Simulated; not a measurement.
**CoSn$_{2}$: single-point calculation**

- system: CoSn$_{2}$ (I4/mcm, 6 atoms in the cell)
- method: DFT r2SCAN, scalar-relativistic, plane waves, PAW, no spin polarisation

The structure derives from an entry of the Crystallography Open Database. Figures and captions count atoms from 1; the log counts them from 0 in places.

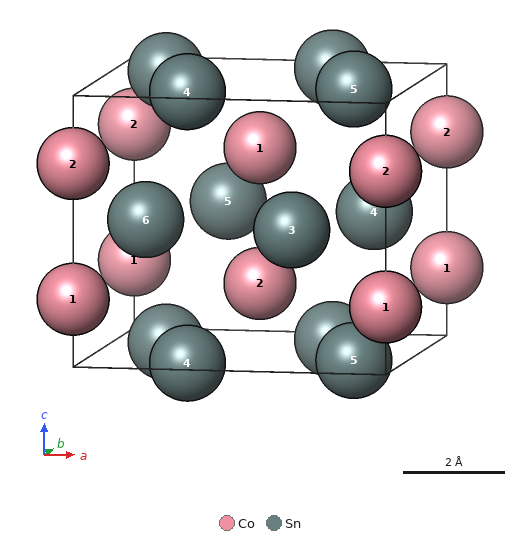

Fig. 1: The structure as given in the input (spheres-only view of the cell 2 times as large as that of the calculation, set on its symmetry axes, seen slightly off an axis; atoms are numbered from 1 in the order of the input). An atom can appear more than once, as a periodic image.

**Input file**
```yaml
crystal:
  lattice:
    - [-3.1564611779, 3.1564611779, 2.7123437521]
    - [3.1564611779, -3.1564611779, 2.7123437521]
    - [3.1564611779, 3.1564611779, -2.7123437521]
  atoms:
    - { symbol: Co, position: [0.25, 0.25, 0.0] }
    - { symbol: Co, position: [0.75, 0.75, 0.0] }
    - { symbol: Sn, position: [0.666830038, 0.166830038, 0.8336600759] }
    - { symbol: Sn, position: [0.166830038, 0.333169962, 0.5] }
    - { symbol: Sn, position: [0.333169962, 0.833169962, 0.1663399241] }
    - { symbol: Sn, position: [0.833169962, 0.666830038, 0.5] }
basis:
  ecutwfc: 500
kpoints:
  mp_grid: { grid: [8, 8, 8] }
hamiltonian:
  xc: r2scan
scf:
  occupations: { method: gaussian, width: 0.15 }
output:
  forces: true
  stress: true
  eigenvalues: true
  write_density: true
  write_potential: true
  elf: true
  volumetric_format: npy
```

Hardware: 2 threads of Arm Neoverse V1, 24 GiB of memory available, shared host.

Run as:
```bash
dft run input.yaml --threads 2 --pin off --max-ram 5120MiB --backend cpu --events-out ev --progress --plain --runs-dir out
```

**What the program printed**
```
Engine: dft, aarch64-unknown-linux-gnu
Pseudopotentials: kind: paw
Pseudopotential: Co, paw, valence charge 17, recommended cutoff 500 eV (meta_gga), Co.paw
Pseudopotential: Sn, paw, valence charge 14, recommended cutoff 500 eV (meta_gga), Sn.paw
Functional definition: r2SCAN
  parameter k0 = 0.174
  parameter k1 = 0.065
  parameter a1 = 4.9479
  exchange = r2scan_x(k0 = k0, k1 = k1, a1 = a1)
  correlation = r2scan_c
Crystal: 6 atoms, lattice volume = 108.095 Å³
Basis set: ecut = 500 eV, 2757 PW (Γ), exchange–correlation on 160×160×160 points (64 copies of the dense FFT grid, shifted against one another)
Bands: 54, of which v1, the nominal top of the filled ones, is band 45 counted from 1 (44 counted from 0)
Symmetry: 16 space group operations
Space group: I4/mcm (ITA 140), of the structure as read, at distance tolerance 4.8e-5 Å
k-points: 59 of 512
Non-local potential: Co, projectors of the file, l = 0: 3, l = 1: 2, l = 2: 3, l = 3: 1
Non-local potential: Sn, projectors of the file, l = 0: 2, l = 1: 2, l = 2: 2, l = 3: 2
PAW form: soft (Blöchl's): semilocal exchange-correlation on the pseudo side does not see the compensation charge
PAW frozen core: Co, regenerated for the run's functional (the file was generated under x = pbe(κ = 0.804, μ = 0.2195149727645171), c = pbe(β = 0.06672455060314922))
PAW frozen core: Sn, regenerated for the run's functional (the file was generated under x = pbe(κ = 0.804, μ = 0.2195149727645171), c = pbe(β = 0.06672455060314922))
PAW one-centre angular grid: Co, 590 points (default); XC on 160 Gauss nodes
PAW one-centre angular grid: Sn, 590 points (default); XC on 249 of its mesh's 2787 points in the sphere
Initial density: superposition of atomic densities (neutral atoms: chi_scale 0, normalization atom), corrected by the library's trained network
Initial wavefunctions: pseudopotential atomic-orbital guess
Functional: x = r2scan, c = r2scan; τ floored in thin density (d = 2e-4 eV/Å³)
SCF iter   1: F=—  HF=-34416.882435 eV  |F-HF|=—  |Δ(HF+E_count)|=         —  Δρ=3.04e-2  dr2=8.84e-1  dr2_τ=8.81e-2  ethr=1.77e-3  ⟨swp⟩=7.2  Hψ=12727  notcnv=0  defer=3
preconditioner: auto → Kerker (q_TF=auto, 2.646 Å⁻¹)  [metal: Δε(μ)=0.005 eV  Ē_g=16.965 eV  σ=0.150 eV  W_gap=0.02  n_scr=34 (ndim 8)  ℏωp=30.7 eV  f_vac=0.000  D(μ)=3.06/eV (n_scr^D=16)]
SCF iter   2: F=—  HF=-34417.103334 eV  |F-HF|=—  |Δ(HF+E_count)|=   2.21e-1  Δρ=4.48e-2  dr2=1.49e0  dr2_τ=8.10e-3  ethr=9.83e-4  ⟨swp⟩=2.1  Hψ=4762  notcnv=0  defer=162
SCF iter   3: F=—  HF=-34416.983676 eV  |F-HF|=—  |Δ(HF+E_count)|=   1.20e-1  Δρ=1.05e-2  dr2=6.14e-2  dr2_τ=1.27e-2  ethr=9.83e-4  ⟨swp⟩=2.0  Hψ=3879  notcnv=0  defer=162
SCF iter   4: F=—  HF=-34416.976592 eV  |F-HF|=—  |Δ(HF+E_count)|=   7.08e-3  Δρ=5.05e-3  dr2=1.79e-2  dr2_τ=1.52e-4  ethr=6.82e-5  ⟨swp⟩=2.0  Hψ=4708  notcnv=0  defer=158
SCF iter   5: F=—  HF=-34416.976688 eV  |F-HF|=—  |Δ(HF+E_count)|=   9.60e-5  Δρ=7.71e-4  dr2=4.46e-4  dr2_τ=9.22e-5  ethr=1.99e-5  ⟨swp⟩=2.0  Hψ=3494  notcnv=0  defer=158
SCF iter   6: F=—  HF=-34416.976964 eV  |F-HF|=—  |Δ(HF+E_count)|=   2.77e-4  Δρ=7.97e-4  dr2=6.06e-4  dr2_τ=5.50e-6  ethr=4.96e-7  ⟨swp⟩=2.0  Hψ=5685  notcnv=0  defer=158
SCF iter   7: F=—  HF=-34416.977055 eV  |F-HF|=—  |Δ(HF+E_count)|=   9.12e-5  Δρ=5.11e-4  dr2=2.48e-4  dr2_τ=2.30e-6  ethr=4.96e-7  ⟨swp⟩=1.4  Hψ=3087  notcnv=0  defer=158
SCF iter   8: F=—  HF=-34416.977072 eV  |F-HF|=—  |Δ(HF+E_count)|=   1.65e-5  Δρ=1.22e-4  dr2=1.11e-5  dr2_τ=1.84e-7  ethr=2.76e-7  ⟨swp⟩=2.0  Hψ=3655  notcnv=0  defer=158
SCF iter   9: F=—  HF=-34416.977074 eV  |F-HF|=—  |Δ(HF+E_count)|=   2.23e-6  Δρ=1.32e-5  dr2=2.08e-7  dr2_τ=2.85e-8  ethr=1.24e-8  ⟨swp⟩=2.0  Hψ=3434  notcnv=0  defer=158
SCF iter  10: F=-34416.977074 eV  HF=-34416.977074 eV  |F-HF|=2.15e-9  |Δ(HF+E_count)|=   1.60e-7  Δρ=4.98e-6  dr2=1.81e-8  dr2_τ=1.45e-9  ethr=1.11e-10  ⟨swp⟩=14.4  Hψ=22915  notcnv=0
SCF 1 converged in 10 iterations: F = -34416.977074 eV  dr2 = 1.81e-8
  greatest PAW one-centre occupation: 1.003 electrons in one spin orbital (limit 2), on the Co atom at site 1 (counted from 0), in its partial waves of l = 1
```

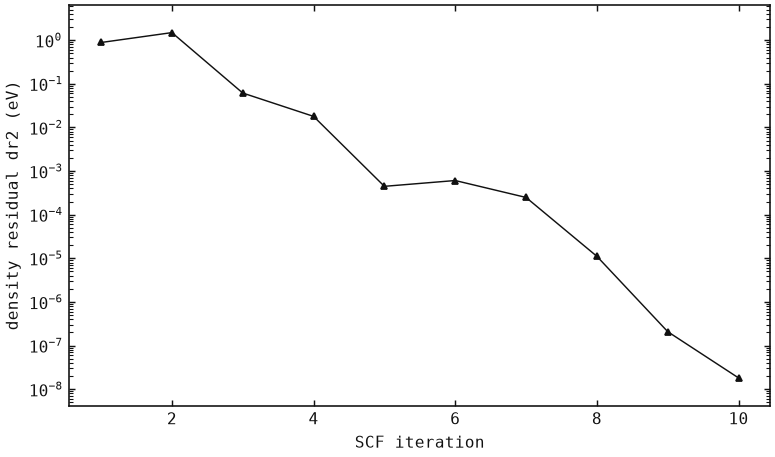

Fig. 2: Convergence of the self-consistent field: density residual dr2 against the SCF iteration. The residual falls almost steadily, with no more than small rises.

```
SCF converged after 10 iterations
Free energy (F): -34416.977074 eV
Harris-Foulkes:  -34416.977074 eV  (|F-HF|=2.15e-9)
Internal energy: -34416.944996 eV  (E = F + TS)
E sigma→0 (E₀):  -34416.961035 eV
Entropy (-TS):   -0.032078 eV (-5.346 meV/atom)
Fermi energy:    15.206392 eV
--- Per-component energies (eV) ---
  E_band       = -754.328959
  E_kinetic    = 1665.255946
  E_local      = -9852.392173  (includes V_loc(G=0)·N_el)
  E_nonlocal   = 796.538483
  E_hartree    = 4979.926488
  E_xc         = -1813.881344
  E_vxc        = -878.872502  (∫ρ·V_xc dr)
  E_paw        = -19702.450350  (= ΣΔE_a)
  E_vpaw       = -2500.712155  (= ΣTr[D̂ρ^β])
  E_aug_tail   = 0.000069  (compensation charges beyond the density's cutoff)
  E_vtau       = 56.010622  (kinetic-family band-sum trace: ∫τ·v_τ [+ j·A + Jᵃ·Aᵃ] dr)
  E_ewald      = -10492.292982
  E_core_change = 2.350867  (= ΣΔE_core)
  E_smearing   = -0.032078  (= −TS)
  E_closure    = 0.000000  (closes the sum)
  Σ components = -34416.977074   (vs F -34416.977074, Δ=0.00e0)
--- Forces (eV/Å), atoms counted from 1 ---
  atom   1  Co     0.00000000     0.00000000     0.00000000
  atom   2  Co    -0.00000000     0.00000000     0.00000000
  atom   3  Sn     0.00000372     0.00000372     0.00000000
  atom   4  Sn    -0.00000372     0.00000372     0.00000000
  atom   5  Sn    -0.00000372    -0.00000372     0.00000000
  atom   6  Sn     0.00000372    -0.00000372     0.00000000
  max |Σ_I F_I| component: 4.16e-17 eV/Å
--- Stress (GPa, compression-positive) ---
       -0.036424      -0.000000      -0.000000
       -0.000000      -0.036424      -0.000000
        0.000000       0.000000       0.075868
  P = ⅓ Tr σ = 0.0010 GPa (0.010 kbar)
--- Band table (eV; the first three rows and the last of 59) ---
  k-point 0: bands = ["-82.7392", "-82.7333", "-44.6574", "-44.6106", "-44.6106", "-44.6035", "-44.6035", "-44.5843", "-7.1941", "-7.1666", "-7.1402", "-7.1343", "-7.1341", "-7.1341", "-7.1078", "-7.1078", "-7.1047", "-7.0507", "-7.0339", "-6.9752", "-6.9752", "-6.9720", "-6.9593", "-6.9593", "-6.9515", "-6.8911", "-6.8911", "-6.8891", "2.4205", "8.7018", "9.8417", "9.8417", "11.3809", "11.3809", "11.7899", "12.1801", "12.4730", "12.4730", "12.6820", "12.7058", "13.1792", "13.8339", "14.0770", "14.1233", "14.5522", "14.5522", "15.7065", "15.7464", "15.7464", "15.9384", "18.0307", "20.4195", "20.4195", "20.8137"]
  k-point 1: bands = ["-82.7392", "-82.7333", "-44.6574", "-44.6106", "-44.6106", "-44.6035", "-44.6035", "-44.5843", "-7.2012", "-7.1667", "-7.1604", "-7.1573", "-7.1292", "-7.1276", "-7.1082", "-7.0854", "-7.0798", "-7.0453", "-7.0347", "-6.9959", "-6.9814", "-6.9597", "-6.9595", "-6.9560", "-6.9434", "-6.9100", "-6.8932", "-6.8748", "2.5520", "8.2211", "9.4637", "9.8316", "11.0685", "11.4467", "11.9543", "12.1065", "12.2502", "12.6222", "12.7718", "13.1346", "13.1710", "14.0821", "14.0858", "14.5223", "14.5349", "14.6175", "15.7302", "16.0005", "16.0671", "16.2465", "18.1708", "19.0448", "19.3257", "22.2742"]
  k-point 2: bands = ["-82.7392", "-82.7333", "-44.6575", "-44.6107", "-44.6105", "-44.6035", "-44.6035", "-44.5843", "-7.2223", "-7.1845", "-7.1713", "-7.1429", "-7.1301", "-7.1222", "-7.1091", "-7.0804", "-7.0593", "-7.0290", "-7.0225", "-7.0143", "-6.9932", "-6.9610", "-6.9584", "-6.9434", "-6.9283", "-6.9277", "-6.8945", "-6.8702", "2.9451", "7.0205", "9.0082", "9.7986", "11.1835", "11.4343", "11.5603", "11.6399", "12.4721", "13.0472", "13.1182", "13.1491", "13.4884", "14.0862", "14.1214", "14.4946", "14.5498", "15.3518", "16.0216", "16.6979", "16.9859", "17.1256", "17.9982", "18.6616", "18.6839", "22.6625"]
  k-point 58: bands = ["-82.7392", "-82.7333", "-44.6576", "-44.6108", "-44.6108", "-44.6035", "-44.6035", "-44.5843", "-7.2277", "-7.2200", "-7.2087", "-7.1632", "-7.0980", "-7.0980", "-7.0865", "-7.0865", "-7.0454", "-7.0454", "-7.0425", "-7.0003", "-6.9763", "-6.9279", "-6.9254", "-6.9251", "-6.9251", "-6.9187", "-6.9187", "-6.9080", "6.1575", "6.1575", "6.4836", "7.5985", "8.3270", "8.8640", "12.1449", "12.1449", "12.8668", "13.2989", "13.5558", "14.0311", "14.2820", "14.4482", "14.4482", "15.5506", "15.6667", "16.8152", "17.9402", "18.0188", "18.0188", "18.2882", "18.2882", "20.9964", "21.7174", "21.7174"]
```

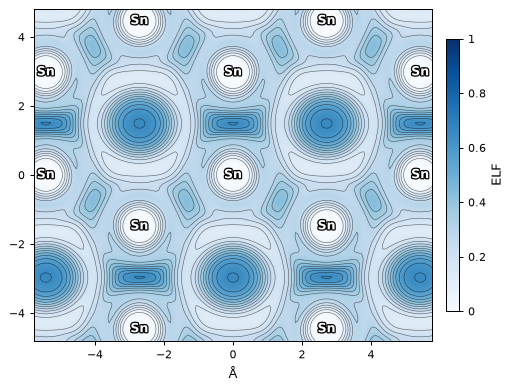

Fig. 3: ELF on the (110) plane of the conventional cell. Atoms in the plane: Sn. Sn–Sn (2.98 Å): the ELF peaks at about 0.65 between the atoms. Sn–Sn (3.09 Å): the ELF is about 0.45 at the midpoint, which marks metallic bonding. Core electrons are frozen (PAW), so the fields are smoothed inside the atomic spheres.

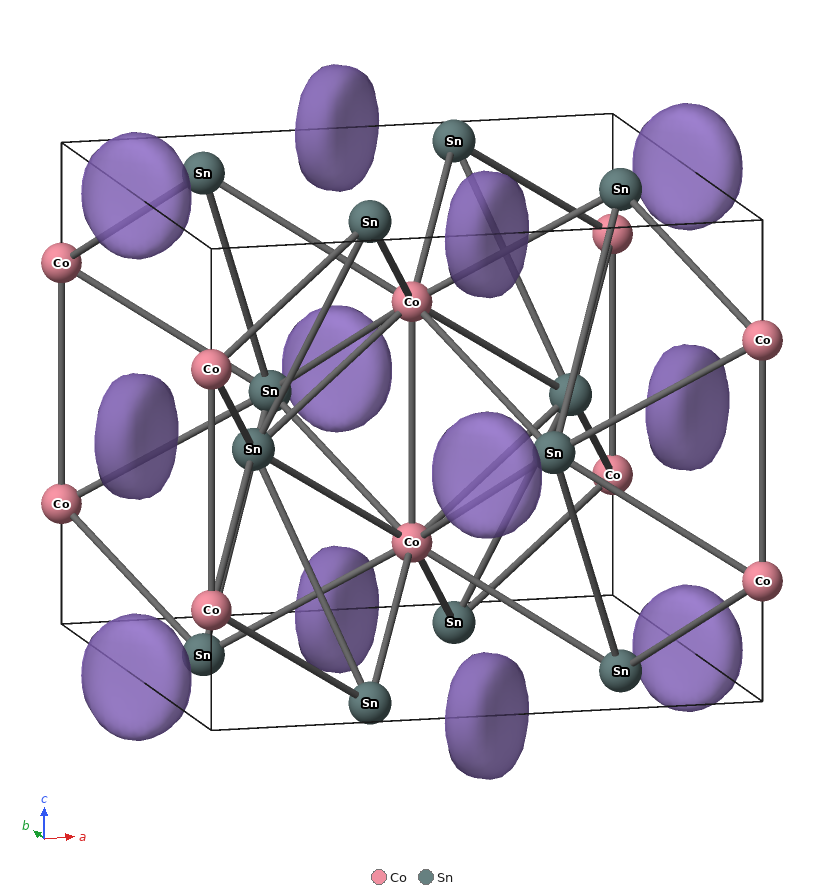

Fig. 4: Isosurface of the electron localisation function at 0.5 (purple), seen slightly off an axis. Core shells and regions of very low density are left out. Sticks mark near contacts. The outline is the cell set on symmetry axes. Values along the shortest contacts: Co–Co (2.71 Å): the ELF is about 0.35 at the midpoint (metallic bonding. Co–Sn (2.72 Å): the ELF is about 0.40 at the midpoint, which marks metallic bonding.

**Summary**

| quantity | value |
| --- | --- |
| outcome | converged |
| space group (tolerance 0.01 Å) | I4/mcm (140) |
| electrons treated | 90 |
| free energy | −34416.9771 eV |
| Fermi energy | 15.206 eV |
| gap on the k-point mesh | none (metallic) |
| pressure | 0.00 GPa |
| largest force (length of the vector) | under 0.001 eV/Å |
| wall time | 33 s (CPU time 66 s) |
| peak memory | 0.84 GiB |

The run has no spin polarisation, so a magnetic state may lie lower.
